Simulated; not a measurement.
# MgS (Fm-3m): H_i (bond centre, by S), q = −1

One charge state (−1) of a hydrogen interstitial in MgS (Fm-3m), run in a cell of 54 host atoms with 1 H put in.

Program: an electronic-structure code. Level of theory: plane-wave PAW DFT, PBEsol; relaxation and single points of a defect supercell at fixed charge in a uniform background. Results are calculated unless marked as measured.

## (1) Starting point

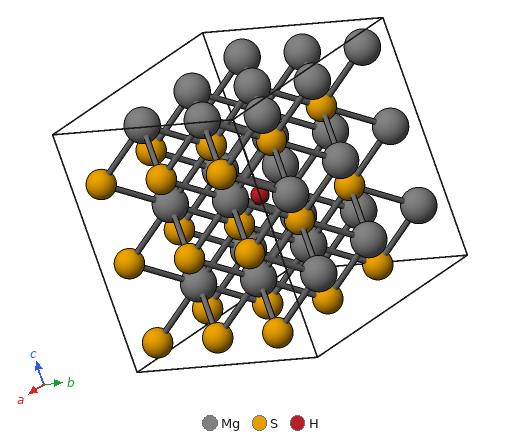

Start, viewed slightly off an axis; magnesium grey, sulfur orange, hydrogen red.

The cell holds 55 atoms: 27 Mg, 27 S and 1 H. Cell: a = 10.992 Å, b = 10.992 Å, c = 10.992 Å, α = 60.0°, β = 60.0°, γ = 60.0°. It derives from MgS (space group Fm-3m). Nearest the centre at fractional (0.417, 0.583, 0.583): H55 at 0.00 Å, S28 at 1.30 Å, Mg35 at 1.30 Å, Mg51 at 2.90 Å, Mg47 at 2.90 Å, Mg29 at 2.90 Å, Mg33 at 2.90 Å, S16 at 2.90 Å. The cell carries charge −1.

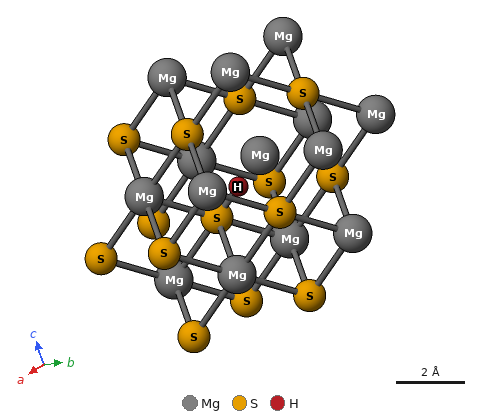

The atoms within 5 Å of the centre.

As a file:

```xyz
55
Lattice="0.0000 7.7729 7.7729 7.7729 0.0000 7.7729 7.7729 7.7729 0.0000" Properties=species:S:1:pos:R:3 pbc="T T T"
Mg    0.0000    0.0000    0.0000
S     2.5910    2.5910    2.5910
Mg    2.5910    2.5910    0.0000
S     5.1819    5.1819    2.5910
Mg    5.1819    5.1819    0.0000
S     7.7729    7.7729    2.5910
Mg    2.5910    0.0000    2.5910
S     5.1819    2.5910    5.1819
Mg    5.1819    2.5910    2.5910
S     7.7729    5.1819    5.1819
Mg    7.7729    5.1819    2.5910
S    10.3638    7.7729    5.1819
Mg    5.1819    0.0000    5.1819
S     7.7729    2.5910    7.7729
Mg    7.7729    2.5910    5.1819
S    10.3638    5.1819    7.7729
Mg   10.3638    5.1819    5.1819
S    12.9548    7.7729    7.7729
Mg    0.0000    2.5910    2.5910
S     2.5910    5.1819    5.1819
Mg    2.5910    5.1819    2.5910
S     5.1819    7.7729    5.1819
Mg    5.1819    7.7729    2.5910
S     7.7729   10.3638    5.1819
Mg    2.5910    2.5910    5.1819
S     5.1819    5.1819    7.7729
Mg    5.1819    5.1819    5.1819
S     7.7729    7.7729    7.7729
Mg    7.7729    7.7729    5.1819
S    10.3638   10.3638    7.7729
Mg    5.1819    2.5910    7.7729
S     7.7729    5.1819   10.3638
Mg    7.7729    5.1819    7.7729
S    10.3638    7.7729   10.3638
Mg   10.3638    7.7729    7.7729
S    12.9548   10.3638   10.3638
Mg    0.0000    5.1819    5.1819
S     2.5910    7.7729    7.7729
Mg    2.5910    7.7729    5.1819
S     5.1819   10.3638    7.7729
Mg    5.1819   10.3638    5.1819
S     7.7729   12.9548    7.7729
Mg    2.5910    5.1819    7.7729
S     5.1819    7.7729   10.3638
Mg    5.1819    7.7729    7.7729
S     7.7729   10.3638   10.3638
Mg    7.7729   10.3638    7.7729
S    10.3638   12.9548   10.3638
Mg    5.1819    5.1819   10.3638
S     7.7729    7.7729   12.9548
Mg    7.7729    7.7729   10.3638
S    10.3638   10.3638   12.9548
Mg   10.3638   10.3638   10.3638
S    12.9548   12.9548   12.9548
H     9.0683    7.7729    7.7729
```

Screening for the image-charge correction: ε∞ = 5.53, ε0 = 14.81, from a response run on this crystal (DFPT, PBEsol) at that run's own cell.

The cell's shortest repeat is 11.0 Å.

## (2) Relaxing the atoms, PBEsol

Random displacements of about 0.05 Å break the site symmetry at the start, so that the relaxation can reach a distorted minimum if there is one. Forces are taken at one point at (¼, ¼, ¼). The cell holds 1 electron more than the neutral one, with a uniform background that keeps it neutral on the whole.

Contents of qm1.relax/input.yaml:

```yaml
crystal:
  lattice:
    - [0.0, 2.59095128, 2.59095128]
    - [2.59095128, 0.0, 2.59095128]
    - [2.59095128, 2.59095128, 0.0]
  atoms:
    - { symbol: Mg, position: [0.0, 0.0, 0.0] }
    - { symbol: S, position: [0.5, 0.5, 0.5] }
  supercell: [3, 3, 3]
  defects:
    - { interstitial: { symbol: H, position: [0.416667, 0.583333, 0.583333] } }
total_charge: -1
basis:
  ecutwfc: 420
  xc_grid: 2
hamiltonian:
  xc: pbesol
kpoints:
  mp_grid: { grid: [1, 1, 1], shift: [0.25, 0.25, 0.25] }
scf:
  occupations: { method: fixed }
  max_iter: 100
output:
  forces: true
  charged_corrections: { epsilon: 5.53, static_epsilon: 14.81 }
relax:
  f_tol: 0.02
  max_steps: 80
  random_displacement: { amplitude: 0.05, seed: 3386 }
checkpoint:
  write: "../qm1.relax.run"
  compress: false
  write_wavefunctions: true
  write_every: 100000
```

Command:

```
> dft run input.yaml --threads 4 --pin off --max-ram 7536MiB --backend cpu --events-out ev --progress --plain --runs-dir out
```

Numbers of over 12 decimals in the logs are rounded to 6 here.

The log of the run:

```text
[... repeated set-up lines and file paths are left out, and long positions are rounded to six places ...]
Engine: dft, aarch64-unknown-linux-gnu
Pseudopotentials: kind: paw
Pseudopotential: Mg, paw, valence charge 10, recommended cutoff 420 eV (normal), Mg.paw
Pseudopotential: S, paw, valence charge 6, recommended cutoff 420 eV (normal), S.paw
Pseudopotential: H, paw, valence charge 1, recommended cutoff 420 eV (normal), H.paw
Functional definition: PBEsol
  exchange = pbesol_x
  correlation = pbesol_c
Crystal: 55 atoms, lattice volume = 939.229 Å³
Basis set: ecut = 420 eV, 18197 PW (Γ), exchange–correlation on 150×150×150 points (8 copies of the dense FFT grid, shifted against one another)
Bands: 272, of which v1, the nominal top of the filled ones, is band 217 counted from 1 (216 counted from 0)
Symmetry: 1 space group operations
k-points: 1
Non-local potential: Mg, projectors of the file, l = 0: 3, l = 1: 2, l = 2: 1
Non-local potential: S, projectors of the file, l = 0: 2, l = 1: 2, l = 2: 2
Non-local potential: H, projectors of the file, l = 0: 2, l = 1: 1
PAW form: soft (Blöchl's): semilocal exchange-correlation on the pseudo side does not see the compensation charge
PAW frozen core: Mg, regenerated for the run's functional, and the local potential with it (the file was generated under x = pbe(κ = 0.804, μ = 0.219515), c = pbe(β = 0.066725))
PAW frozen core: S, regenerated for the run's functional, and the local potential with it (the file was generated under x = pbe(κ = 0.804, μ = 0.219515), c = pbe(β = 0.066725))
PAW one-centre angular grid: Mg, 110 points (default); XC on 64 Gauss nodes
PAW one-centre angular grid: S, 110 points (default); XC on 64 Gauss nodes
PAW one-centre angular grid: H, 110 points (default); XC on 64 Gauss nodes
Initial density: superposition of atomic densities (neutral atoms scaled as one to the charged cell's electrons: chi_scale 0, normalization atom), corrected by the library's trained network
Initial wavefunctions: pseudopotential atomic-orbital guess
Functional: x = pbesol(κ = 0.804, μ = 0.123457), c = pbesol(β = 0.046)
SCF iter   1: F=—  HF=-75595.291874 eV  |F-HF|=—  |Δ(HF+E_count)|=         —  Δρ=1.02e-2  dr2=2.28e0  ethr=1.77e-3  ⟨swp⟩=6.0  Hψ=819  notcnv=0  defer=53
preconditioner: auto → Resta (q_TF=auto, 2.399 Å⁻¹)  ε∞=3.8  [insulator: Δε(μ)=0.990 eV  Ē_g=10.629 eV  n_scr=228 (ndim 8)  ℏωp=17.9 eV  f_vac=0.000  ε∞_Penn≈3.8]
SCF iter   2: F=—  HF=-75594.789968 eV  |F-HF|=—  |Δ(HF+E_count)|=   5.02e-1  Δρ=4.17e-3  dr2=2.23e-1  ethr=5.25e-4  ⟨swp⟩=3.0  Hψ=375  notcnv=0  defer=53
SCF iter   3: F=—  HF=-75594.730112 eV  |F-HF|=—  |Δ(HF+E_count)|=   5.99e-2  Δρ=1.56e-3  dr2=2.85e-2  ethr=5.13e-5  ⟨swp⟩=3.0  Hψ=334  notcnv=0  defer=53
SCF iter   4: F=—  HF=-75594.723726 eV  |F-HF|=—  |Δ(HF+E_count)|=   6.39e-3  Δρ=3.03e-4  dr2=8.47e-4  ethr=6.58e-6  ⟨swp⟩=4.0  Hψ=354  notcnv=0  defer=53
SCF iter   5: F=—  HF=-75594.723415 eV  |F-HF|=—  |Δ(HF+E_count)|=   3.11e-4  Δρ=6.76e-5  dr2=5.38e-5  ethr=1.95e-7  ⟨swp⟩=3.0  Hψ=476  notcnv=0  defer=53
SCF iter   6: F=-75594.723412 eV  HF=-75594.723411 eV  |F-HF|=1.38e-7  |Δ(HF+E_count)|=   3.62e-6  Δρ=1.86e-5  dr2=3.50e-6  ethr=2.30e-9  ⟨swp⟩=6.0  Hψ=827  notcnv=0
SCF 1 converged in 6 iterations: F = -75594.723412 eV  dr2 = 3.50e-6
  greatest PAW one-centre occupation: 1.001 electrons in one spin orbital (limit 2), on the Mg atom at site 34 (counted from 0), in its partial waves of l = 1
relax step   1: F+E_penalty+E_count = -75594.72341153 eV  Δ(F+E_penalty+E_count) = +0.000e0 eV  max|allowed force component| = 1.226e1 eV/Å  Δτ_max = 0.0000 Å  (6 SCF iters, dr2 threshold 1.00e-5 eV, accepted)
[... the SCF cycles and remarks between the steps are left out from here to the last step ...]
relax step   2: F+E_penalty+E_count = -75596.86301467 eV  Δ(F+E_penalty+E_count) = -2.140e0 eV  max|allowed force component| = 6.368e0 eV/Å  Δτ_max = 0.1940 Å  (5 SCF iters, dr2 threshold 1.00e-4 eV, accepted)
relax step   3: F+E_penalty+E_count = -75598.27158338 eV  Δ(F+E_penalty+E_count) = -1.409e0 eV  max|allowed force component| = 1.965e0 eV/Å  Δτ_max = 0.1991 Å  (5 SCF iters, dr2 threshold 1.00e-4 eV, accepted)
relax step   4: F+E_penalty+E_count = -75598.71549087 eV  Δ(F+E_penalty+E_count) = -4.439e-1 eV  max|allowed force component| = 6.279e-1 eV/Å  Δτ_max = 0.1959 Å  (4 SCF iters, dr2 threshold 1.00e-4 eV, accepted)
relax step   5: F+E_penalty+E_count = -75598.88011853 eV  Δ(F+E_penalty+E_count) = -1.646e-1 eV  max|allowed force component| = 5.624e-1 eV/Å  Δτ_max = 0.2000 Å  (5 SCF iters, dr2 threshold 3.75e-5 eV, accepted)
relax step   6: F+E_penalty+E_count = -75599.03106941 eV  Δ(F+E_penalty+E_count) = -1.510e-1 eV  max|allowed force component| = 3.343e-1 eV/Å  Δτ_max = 0.1982 Å  (5 SCF iters, dr2 threshold 3.23e-5 eV, accepted)
relax step   7: F+E_penalty+E_count = -75599.19553876 eV  Δ(F+E_penalty+E_count) = -1.645e-1 eV  max|allowed force component| = 3.054e-1 eV/Å  Δτ_max = 0.1992 Å  (5 SCF iters, dr2 threshold 3.95e-5 eV, accepted)
relax step   8: F+E_penalty+E_count = -75599.35166051 eV  Δ(F+E_penalty+E_count) = -1.561e-1 eV  max|allowed force component| = 2.803e-1 eV/Å  Δτ_max = 0.1960 Å  (5 SCF iters, dr2 threshold 3.30e-5 eV, accepted)
relax step   9: F+E_penalty+E_count = -75599.45828126 eV  Δ(F+E_penalty+E_count) = -1.066e-1 eV  max|allowed force component| = 2.614e-1 eV/Å  Δτ_max = 0.2000 Å  (4 SCF iters, dr2 threshold 6.56e-5 eV, accepted)
relax step  10: F+E_penalty+E_count = -75599.53713676 eV  Δ(F+E_penalty+E_count) = -7.886e-2 eV  max|allowed force component| = 1.096e-1 eV/Å  Δτ_max = 0.2000 Å  (4 SCF iters, dr2 threshold 5.76e-5 eV, accepted)
relax step  11: F+E_penalty+E_count = -75599.58070111 eV  Δ(F+E_penalty+E_count) = -4.356e-2 eV  max|allowed force component| = 1.285e-1 eV/Å  Δτ_max = 0.2000 Å  (5 SCF iters, dr2 threshold 2.11e-6 eV, accepted)
relax step  12: F+E_penalty+E_count = -75599.58576194 eV  Δ(F+E_penalty+E_count) = -5.061e-3 eV  max|allowed force component| = 1.973e-1 eV/Å  Δτ_max = 0.1955 Å  (6 SCF iters, dr2 threshold 2.90e-6 eV, accepted)
relax step  13: F+E_penalty+E_count = -75599.60167523 eV  Δ(F+E_penalty+E_count) = -1.591e-2 eV  max|allowed force component| = 8.481e-2 eV/Å  Δτ_max = 0.0516 Å  (4 SCF iters, dr2 threshold 3.89e-5 eV, accepted)
relax step  14: F+E_penalty+E_count = -75599.60686201 eV  Δ(F+E_penalty+E_count) = -5.187e-3 eV  max|allowed force component| = 9.015e-2 eV/Å  Δτ_max = 0.0317 Å  (5 SCF iters, dr2 threshold 1.33e-6 eV, accepted)
relax step  15: F+E_penalty+E_count = -75599.61073270 eV  Δ(F+E_penalty+E_count) = -3.871e-3 eV  max|allowed force component| = 2.138e-2 eV/Å  Δτ_max = 0.0389 Å  (5 SCF iters, dr2 threshold 1.50e-6 eV, accepted)
relax step  16: F+E_penalty+E_count = -75599.61087359 eV  Δ(F+E_penalty+E_count) = -1.409e-4 eV  max|allowed force component| = 4.518e-2 eV/Å  Δτ_max = 0.0261 Å  (5 SCF iters, accepted)
relax step  17: F+E_penalty+E_count = -75599.60880349 eV  Δ(F+E_penalty+E_count) = +2.070e-3 eV  max|allowed force component| = 7.111e-2 eV/Å  Δτ_max = 0.0503 Å  (5 SCF iters, rejected (line search))
SCF iter   1: F=—  HF=-75599.613944 eV  |F-HF|=—  |Δ(HF+E_count)|=         —  Δρ=9.89e-4  dr2=8.61e-3  ethr=2.03e-5  ⟨swp⟩=5.0  Hψ=477  notcnv=0  defer=52
SCF iter   2: F=—  HF=-75599.612307 eV  |F-HF|=—  |Δ(HF+E_count)|=   1.64e-3  Δρ=5.45e-4  dr2=2.54e-3  ethr=1.98e-6  ⟨swp⟩=2.0  Hψ=372  notcnv=0  defer=52
SCF iter   3: F=—  HF=-75599.611628 eV  |F-HF|=—  |Δ(HF+E_count)|=   6.79e-4  Δρ=4.37e-5  dr2=1.97e-5  ethr=5.85e-7  ⟨swp⟩=2.0  Hψ=306  notcnv=0  defer=51
SCF iter   4: F=—  HF=-75599.611410 eV  |F-HF|=—  |Δ(HF+E_count)|=   2.18e-4  Δρ=1.45e-5  dr2=1.53e-6  ethr=4.53e-9  ⟨swp⟩=2.0  Hψ=441  notcnv=0  defer=48
SCF iter   5: F=-75599.611411 eV  HF=-75599.611411 eV  |F-HF|=8.37e-9  |Δ(HF+E_count)|=   2.07e-7  Δρ=1.73e-6  dr2=3.80e-8  ethr=2.30e-11  ⟨swp⟩=3.0  Hψ=1022  notcnv=0
SCF 18 converged in 5 iterations: F = -75599.611411 eV  dr2 = 3.80e-8
relax step  18: F+E_penalty+E_count = -75599.61141063 eV  Δ(F+E_penalty+E_count) = -5.370e-4 eV  max|allowed force component| = 7.604e-3 eV/Å  Δτ_max = 0.0111 Å  (5 SCF iters, accepted)
NSCF: frozen V_eff on 1 k-points
the band table was solved once a step of the walk had ended and its energy, with any forces and stress, was formed, with the checks that follow a solve (1146 applications of the Hamiltonian). They found nothing against the state; [...]
SCF converged after 5 iterations
Free energy (F): -75599.611411 eV
Harris-Foulkes:  -75599.611411 eV  (|F-HF|=8.37e-9)
Internal energy: -75599.611411 eV  (E = F + TS)
E sigma→0 (E₀):  -75599.611411 eV
Fermi energy:    7.627104 eV
--- Per-component energies (eV) ---
  E_band       = -8854.078970
  E_kinetic    = 5044.519743
  E_local      = -44848.082164  (includes V_loc(G=0)·N_el)
  E_nonlocal   = 3356.697471
  E_hartree    = 15957.526335
  E_xc         = -3437.268306
  E_vxc        = -3452.516392  (∫ρ·V_xc dr)
  E_paw        = -23373.788919  (= ΣΔE_a)
  E_vpaw       = -869.748616  (= ΣTr[D̂ρ^β])
  E_aug_tail   = -0.001311  (compensation charges beyond the density's cutoff)
  E_ewald      = -28302.476173
  E_core_change = 3.261912  (= ΣΔE_core)
  E_smearing   = -0.000000  (= −TS)
  E_closure    = 0.000000  (closes the sum)
  E_deformation_potential = -13.695872  (in the stress; not in F)
  Σ components = -75599.611411   (vs F -75599.611411, Δ=0.00e0)
--- Forces (eV/Å), atoms counted from 1 ---
  atom   1  Mg     0.00071867     0.00157087     0.00119379
  atom   2  S     -0.00206464     0.00264496     0.00258967
  [... 9 atoms left out ...]
  atom  12  S     -0.00270815    -0.00471870     0.00123596
  [... 15 atoms left out ...]
  atom  28  S     -0.00140115     0.00073627     0.00044457
  atom  29  Mg     0.00040377     0.00048717    -0.00081262
  atom  30  S     -0.00061527    -0.00014735    -0.00360865
  [... 2 atoms left out ...]
  atom  33  Mg    -0.00081297    -0.00190862     0.00130962
  atom  34  S     -0.00145695    -0.00364469     0.00043611
  atom  35  Mg     0.00273737     0.00697828     0.00760452
  [... 11 atoms left out ...]
  atom  47  Mg    -0.00031200    -0.00038848     0.00021106
  [... 3 atoms left out ...]
  atom  51  Mg    -0.00090449    -0.00013726    -0.00006177
  [... 3 atoms left out ...]
  atom  55  H      0.00155236    -0.00135162    -0.00177231
  max |Σ_I F_I| component: 4.35e-5 eV/Å
--- Charged-cell corrections in eV (Makov–Payne, q = -1.000 e, ε = 14.810) ---
  F (periodic)     = -75599.611411  (uncorrected; the corrections below are reported, never added to it)
  E_corr1          = +0.143378  (monopole, q²α_M/2εL)
  F Makov-Payne    = -75599.468033  (F + E_corr1; no measured alignment; for a localised charge, not one spread in a band: unchecked)
  no potential alignment in this run, which stands beside a crystal: run the host's input off dft write-host-input, and read the two finished runs by dft place-levels (neither reads a slab, a wire or a sheet, whose cell leaves a vacuum)
--- Band table (eV) ---
  k-point 0: bands = ["-67.9770", "-67.9759", "-67.9756", "-67.9658", [... 264 left out ...] "13.8570", "13.8773", "14.0053", "14.0055"]
--- Relaxed structure (18 steps of the walk, 17 accepted, 0 SCFs on fresh bases) ---
  F+E_penalty+E_count = -75599.61141063 eV   max|allowed force component| = 7.604e-3 eV/Å
  atoms:
    - { symbol: Mg, position: [0.007805, -0.001877, -0.002379] }
    - { symbol: S, position: [0.169464, 0.167330, 0.166860] }
    [... 9 atoms left out ...]
    - { symbol: S, position: [0.158414, 0.488809, 0.860202] }
    [... 15 atoms left out ...]
    - { symbol: S, position: [0.530136, 0.488815, 0.488334] }
    - { symbol: Mg, position: [0.329704, 0.359581, 0.659694] }
    - { symbol: S, position: [0.500628, 0.501057, 0.830503] }
    [... 2 atoms left out ...]
    - { symbol: Mg, position: [0.329694, 0.660163, 0.359162] }
    - { symbol: S, position: [0.500607, 0.830984, 0.500602] }
    - { symbol: Mg, position: [0.329108, 0.659852, 0.659421] }
    [... 11 atoms left out ...]
    - { symbol: Mg, position: [0.672976, 0.331729, 0.665891] }
    [... 3 atoms left out ...]
    - { symbol: Mg, position: [0.672975, 0.666368, 0.331270] }
    [... 3 atoms left out ...]
    - { symbol: H, position: [0.258336, 0.588853, 0.588383] }
```

It took 2.7 min on 4 threads of Arm Neoverse V1, shared host; peak memory 1.6 GiB; 10 min of CPU time.

Relaxation path:

| step | energy less that of the first step (eV) | largest force component (eV/Å) |
| --- | --- | --- |
| 1 | 0.0000 | 12.2612 |
| 2 | -2.1396 | 6.3678 |
| 3 | -3.5482 | 1.9652 |
| 4 | -3.9921 | 0.6279 |
| 5 | -4.1567 | 0.5624 |
| 6 | -4.3077 | 0.3343 |
| 7 | -4.4721 | 0.3054 |
| 8 | -4.6282 | 0.2803 |
| 9 | -4.7349 | 0.2614 |
| 10 | -4.8137 | 0.1096 |
| 11 | -4.8573 | 0.1285 |
| 12 | -4.8623 | 0.1973 |
| 13 | -4.8783 | 0.0848 |
| 14 | -4.8834 | 0.0902 |
| 15 | -4.8873 | 0.0214 |
| 16 | -4.8875 | 0.0452 |
| 17 | -4.8854 | 0.0711 |
| 18 | -4.8880 | 0.0076 |

Relaxation step 17 was tried and not accepted.

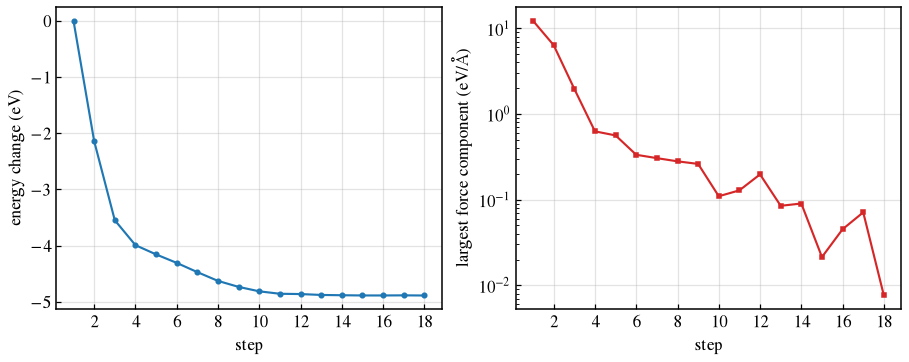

Energy and largest force along the relaxation.

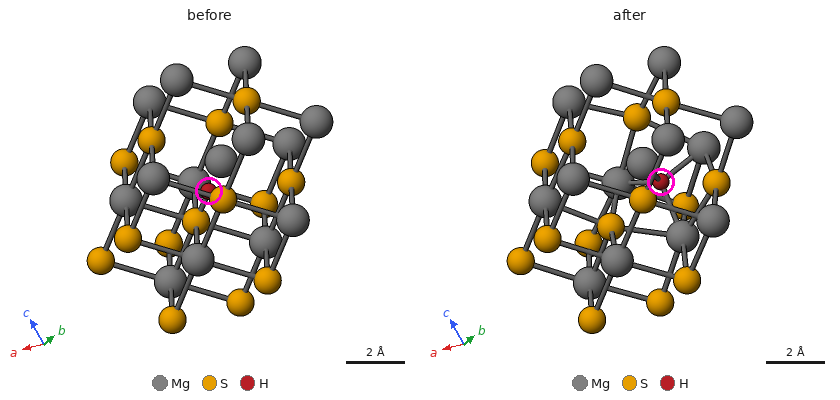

Before and after: the atoms that start within 5 Å of the centre. H55, which moves most, is ringed if it is among them.

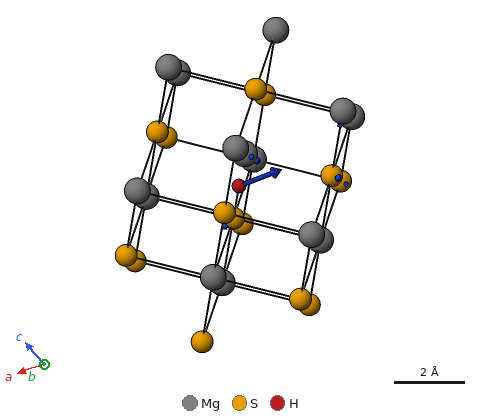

Displacements in the relaxation from the typed sites near the centre, scaled, the mean shift taken out; the longest in the cell stands for 1.69 Å.

The atoms that moved most (Å, from the sites as typed, ahead of the random displacement, the mean shift of all atoms taken out):

| atom | dx | dy | dz | length |
| --- | --- | --- | --- | --- |
| H55 | 0.081 | -1.192 | -1.192 | 1.687 |
| S28 | -0.179 | 0.143 | 0.143 | 0.270 |
| Mg17 | -0.105 | 0.170 | 0.170 | 0.263 |
| S12 | 0.121 | 0.144 | -0.155 | 0.244 |
| S16 | 0.120 | -0.155 | 0.144 | 0.244 |
| Mg33 | 0.149 | 0.172 | -0.083 | 0.242 |
| Mg29 | 0.148 | -0.083 | 0.172 | 0.242 |
| Mg35 | -0.111 | -0.089 | -0.090 | 0.168 |

The largest force component ends at 0.0076 eV/Å, within the tolerance of 0.02 eV/Å. The energy fell by 4.89 eV, counted from the randomly displaced start.

Neighbours of H55 at the end:

| atom | distance (Å) |
| --- | --- |
| Mg35 | 1.910 |
| Mg33 | 2.060 |
| Mg29 | 2.060 |
| Mg17 | 2.062 |
| S28 | 2.446 |
| S12 | 2.446 |
| S16 | 2.446 |
| S10 | 2.544 |

(Part 1 of 2 ends here.)

[Logs are printed without paths, hosts, clocks, repeated set-up lines and the standing remarks that a program may print on its own settings, such as how far it seeks lower states.]

[Hosts, paths, dates, database ids (printed as entryN), source tags and the programs' standing remarks are cut or masked in the printed files.]

[A defect's name tells the site on which it was built; relaxed atoms can leave that site.]

[For some hosts the program warned that the k-mesh of the response run may be too coarse for force constants and the static dielectric constant; such warnings are not shown here.]
